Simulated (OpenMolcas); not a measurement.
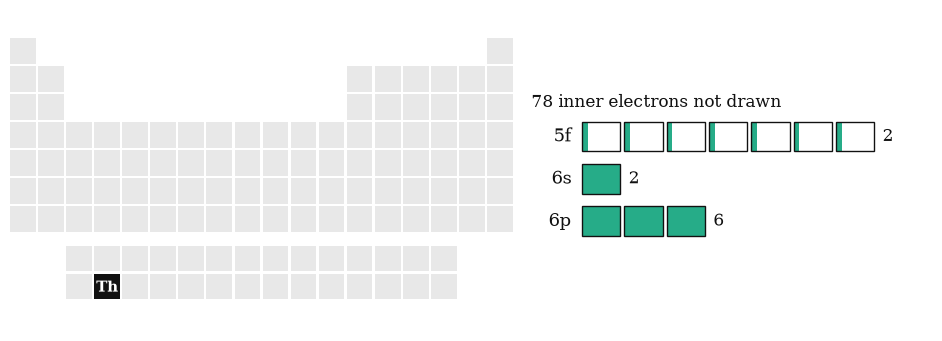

Left, the place of thorium in the periodic table; right, the outer shells of the leading configuration of the lowest level: a box for each of the 2l + 1 orbitals, shaded by the share of the shell that is filled, with the electron count at the right.

**Multiconfigurational calculation for Th²⁺ (part 1 of 2)**

System: Th²⁺.
Method: state-averaged CASSCF, active space 2 electrons in the shell 5f, basis ANO-RCC-VTZP, DKH2 scalar Hamiltonian, spin-orbit coupling by RASSI with atomic mean-field integrals (OpenMolcas).

### The input
```
&GATEWAY
Coord
1

Th 0.0 0.0 0.0
Basis=ANO-RCC-VTZP
Group=XYZ
NoMove
AngMom=0.0 0.0 0.0
AMFI
&SEWARD
&RASSCF
FileOrb=start.orb
Symmetry=1
Spin=3
nActEl=2 0 0
Inactive=21 22
Ras2=0 7
CIRoot=21 21 1
SDav=21
CIMx=300
Iter=120 100
PrWF=0.3
OrbListing=Nothing
MaxOrb=0
Atom
>>> COPY $Project.JobIph JOB001
&RASSCF
FileOrb=start.orb
Symmetry=1
Spin=1
nActEl=2 0 0
Inactive=21 22
Ras2=0 7
CIRoot=28 28 1
SDav=28
CIMx=300
Iter=120 100
PrWF=0.3
OrbListing=Nothing
MaxOrb=0
Atom
>>> COPY $Project.JobIph JOB002
&RASSI
NrOfJobIphs=2 21 28
1 2 3 4 5 6 7 8 9 10 11 12 13 14 15 16 17 18 19 20 21
1 2 3 4 5 6 7 8 9 10 11 12 13 14 15 16 17 18 19 20 21 22 23 24 25 26 27
28
IphNames
JOB001
JOB002
EJob
SpinOrbit
DIPRint=1.0
SOCoupling=1000.0
Subsets=2
MEES
Property=10
'ANGMOM' 1 'ANGMOM' 2 'ANGMOM' 3 'MLTPL  1' 1 'MLTPL  1' 2 'MLTPL  1' 3
'AMFI' 1 'AMFI' 2 'AMFI' 3 'MLTPL  2' 6
SOProperty=3
'ANGMOM' 1 'ANGMOM' 2 'ANGMOM' 3
```

The file start.orb holds starting orbitals from an earlier step. A driver script formed the levels outside the program, from RASSI's spin-orbit matrix and the active-space energies, averaged over the components of each term or state.

Launched with:
```bash
OMP_NUM_THREADS=1 MOLCAS_MEM=2252 MOLCAS_PROJECT=a pymolcas a.inp > a.log  # once for each step of the input, in one work folder
```

### The program's output (extracts)
```
--- SEWARD ---
Basis set label: TH.ANO-RCC...9S8P6D4F2G1H.

      Electronic valence basis set:
      ------------------
      Associated Effective Charge  90.000000 au
      Associated Actual Charge     90.000000 au
      Nuclear Model: Point charge

      Shell  nPrim  nBasis  Cartesian Spherical Contaminant
         s      27       9        X
         p      24       8        X
         d      18       6                 X
         f      14       4                 X
         g       6       2                 X
         h       3       1                 X
                  Relativistic Douglas-Kroll-Hess integrals:
                    - DKH order of Hamiltonian: 2
                    - DKH order of Properties : 0
                  Atomic mean-field integrals
--- RASSCF ---
Wave function specifications:
      -----------------------------

      Number of closed shell electrons          86
      Number of electrons in active shells       2
      Max number of holes in RAS1 space          0
      Max nr of electrons in RAS3 space          0
      Number of inactive orbitals               43
      Number of active orbitals                  7
      Number of secondary orbitals              70
      Spin quantum number                      1.0
      State symmetry                             1
Orbital specifications:
      -----------------------

      Symmetry species                           1   2
                                                ag  au
      Frozen orbitals                            0   0
      Inactive orbitals                         21  22
      Active orbitals                            0   7
      RAS1 orbitals                              0   0
      RAS2 orbitals                              0   7
      RAS3 orbitals                              0   0
      Secondary orbitals                        36  34
      Deleted orbitals                           0   0
      Number of basis functions                 57  63
      Number of CSFs                            21
      Number of root(s) required                21
      Iter CI   SX   CI       RASSCF       Energy    max ROT     max BLB   max BLB  Level Ln srch  Step   QN
          iter iter root      energy       change     param      element    value   shift minimum  type update
 Nr of preliminary CI iterations:   1
      Total energies have been shifted. Add               -26000.00 au
        1   1    8    0  -419.62376018    0.00E+00   1.97E-01*  23  46 2 -7.09E-02*  0.00   0.00    SX    NO
        2   1    8    0  -419.73694854   -1.13E-01* -1.42E-02   21  34 2  4.91E-02*  0.00   0.00    SX    NO
        3   1    8    0  -419.74221625   -5.27E-03* -1.28E-02   17  31 1 -1.21E-02*  0.00   0.00    SX    NO
        4   1    8    0  -419.74270938   -4.93E-04*  4.08E-03   21  34 2  8.63E-03*  0.00   0.00    SX    NO
        5   1    7    0  -419.74280960   -1.00E-04*  2.16E-03   17  31 1 -4.14E-03*  0.00   0.65    QN   YES
        6   1    6    0  -419.74285744   -4.78E-05* -2.01E-04   21  22 1 -1.89E-04*  0.00   1.03    QN   YES
        7   1    5    0  -419.74285772   -2.80E-07*  3.78E-05   21  22 1 -5.61E-05   0.00   1.20    QN   YES
        8   1    4    0  -419.74285773   -1.12E-08*  8.16E-07   20  33 2  2.35E-06   0.00   1.02    QN   YES
        9   1    2    0  -419.74285773   -3.64E-11  -6.51E-08   18  37 2  1.86E-07   0.00   1.00    QN   YES
      Convergence after  9 iterations
       10   1    2    0  -419.74285773   -1.82E-11  -6.51E-08   21  23 1 -2.38E-08   0.00   1.00    QN   YES
      Natural orbitals and occupation numbers for root  1
      sym 2:   0.474650   0.524123   0.000000   0.001226   0.001226   0.474650   0.524123
      Natural orbitals and occupation numbers for root  2
      sym 2:   0.563100   0.563100   0.009312   0.009312   0.427588   0.427588   0.000000
      Natural orbitals and occupation numbers for root  3
      sym 2:   0.429095   0.561958   0.429095   0.561958   0.008946  -0.000000   0.008946
::    RASSCF root number  1 Total energy: -26419.75432611
::    RASSCF root number  2 Total energy: -26419.75432611
::    RASSCF root number  3 Total energy: -26419.75432611
::    RASSCF root number  4 Total energy: -26419.75432611
::    RASSCF root number  5 Total energy: -26419.75432611
::    RASSCF root number  6 Total energy: -26419.75432611
::    RASSCF root number  7 Total energy: -26419.75432611
::    RASSCF root number  8 Total energy: -26419.75432611
::    RASSCF root number  9 Total energy: -26419.75432611
::    RASSCF root number 10 Total energy: -26419.75432611
::    RASSCF root number 11 Total energy: -26419.75432611
::    RASSCF root number 12 Total energy: -26419.74285773
::    RASSCF root number 13 Total energy: -26419.74285773
::    RASSCF root number 14 Total energy: -26419.74285773
::    RASSCF root number 15 Total energy: -26419.74285773
::    RASSCF root number 16 Total energy: -26419.74285773
::    RASSCF root number 17 Total energy: -26419.74285773
::    RASSCF root number 18 Total energy: -26419.74285773
::    RASSCF root number 19 Total energy: -26419.70080699
::    RASSCF root number 20 Total energy: -26419.70080699
::    RASSCF root number 21 Total energy: -26419.70080699
--- RASSCF ---
Wave function specifications:
      -----------------------------

      Number of closed shell electrons          86
      Number of electrons in active shells       2
      Max number of holes in RAS1 space          0
      Max nr of electrons in RAS3 space          0
      Number of inactive orbitals               43
      Number of active orbitals                  7
      Number of secondary orbitals              70
      Spin quantum number                      0.0
      State symmetry                             1
Orbital specifications:
      -----------------------

      Symmetry species                           1   2
                                                ag  au
      Frozen orbitals                            0   0
      Inactive orbitals                         21  22
      Active orbitals                            0   7
      RAS1 orbitals                              0   0
      RAS2 orbitals                              0   7
      RAS3 orbitals                              0   0
      Secondary orbitals                        36  34
      Deleted orbitals                           0   0
      Number of basis functions                 57  63
      Number of CSFs                            28
      Number of root(s) required                28
      Iter CI   SX   CI       RASSCF       Energy    max ROT     max BLB   max BLB  Level Ln srch  Step   QN
          iter iter root      energy       change     param      element    value   shift minimum  type update
 Nr of preliminary CI iterations:   1
      Total energies have been shifted. Add               -26000.00 au
        1   1    5    0  -419.71586345    0.00E+00  -1.25E-02   27  43 2 -2.81E-03*  0.00   0.00    SX    NO
        2   1    7    0  -419.71614832   -2.85E-04*  2.59E-03   20  33 2 -4.46E-03*  0.00   0.00    SX    NO
        3   1    7    0  -419.71617492   -2.66E-05*  1.65E-03   19  33 1  1.78E-03*  0.00   0.00    SX    NO
        4   1    7    0  -419.71618177   -6.84E-06*  8.18E-04   20  33 2 -1.20E-03*  0.00   0.00    SX    NO
        5   1    7    0  -419.71618418   -2.42E-06*  3.19E-04   19  33 1  6.83E-04*  0.00   0.62    QN   YES
        6   1    4    0  -419.71618560   -1.42E-06* -6.41E-06   21  22 1  8.10E-06   0.00   1.00    QN   YES
        7   1    4    0  -419.71618560   -3.02E-10  -1.29E-06   21  22 1  2.32E-06   0.00   2.50    QN   YES
      Convergence after  7 iterations
        8   1    4    0  -419.71618560   -4.73E-11  -1.29E-06   12  47 2  1.53E-07   0.00   2.50    QN   YES
      Natural orbitals and occupation numbers for root  1
      sym 2:   0.742991   0.036740   0.096761   0.191537   0.299103   0.556032   0.076836
      Natural orbitals and occupation numbers for root  2
      sym 2:   0.082343   0.292009   0.000975   0.652428   0.018889   0.536360   0.416997
      Natural orbitals and occupation numbers for root  3
      sym 2:   0.578827   0.004148   0.180984   0.319137   0.160395   0.282838   0.473671
::    RASSCF root number  1 Total energy: -26419.74104432
::    RASSCF root number  2 Total energy: -26419.74104432
::    RASSCF root number  3 Total energy: -26419.74104432
::    RASSCF root number  4 Total energy: -26419.74104432
::    RASSCF root number  5 Total energy: -26419.74104432
::    RASSCF root number  6 Total energy: -26419.74104432
::    RASSCF root number  7 Total energy: -26419.74104432
::    RASSCF root number  8 Total energy: -26419.74104432
::    RASSCF root number  9 Total energy: -26419.74104432
::    RASSCF root number 10 Total energy: -26419.71419825
::    RASSCF root number 11 Total energy: -26419.71419825
::    RASSCF root number 12 Total energy: -26419.71419825
::    RASSCF root number 13 Total energy: -26419.71419825
::    RASSCF root number 14 Total energy: -26419.71419825
::    RASSCF root number 15 Total energy: -26419.70582296
::    RASSCF root number 16 Total energy: -26419.70582296
::    RASSCF root number 17 Total energy: -26419.70582296
::    RASSCF root number 18 Total energy: -26419.70582296
::    RASSCF root number 19 Total energy: -26419.70582296
::    RASSCF root number 20 Total energy: -26419.70582296
::    RASSCF root number 21 Total energy: -26419.70582296
::    RASSCF root number 22 Total energy: -26419.70582296
::    RASSCF root number 23 Total energy: -26419.70582296
::    RASSCF root number 24 Total energy: -26419.70582296
::    RASSCF root number 25 Total energy: -26419.70582296
::    RASSCF root number 26 Total energy: -26419.70582296
::    RASSCF root number 27 Total energy: -26419.70582296
::    RASSCF root number 28 Total energy: -26419.63710827
```

(Continued in part 2.) Outcome of the run: converged.

Cost: the OpenMolcas run behind this took 17 s on one thread of Arm Neoverse V1. The host was shared with other jobs, which can slow a run.
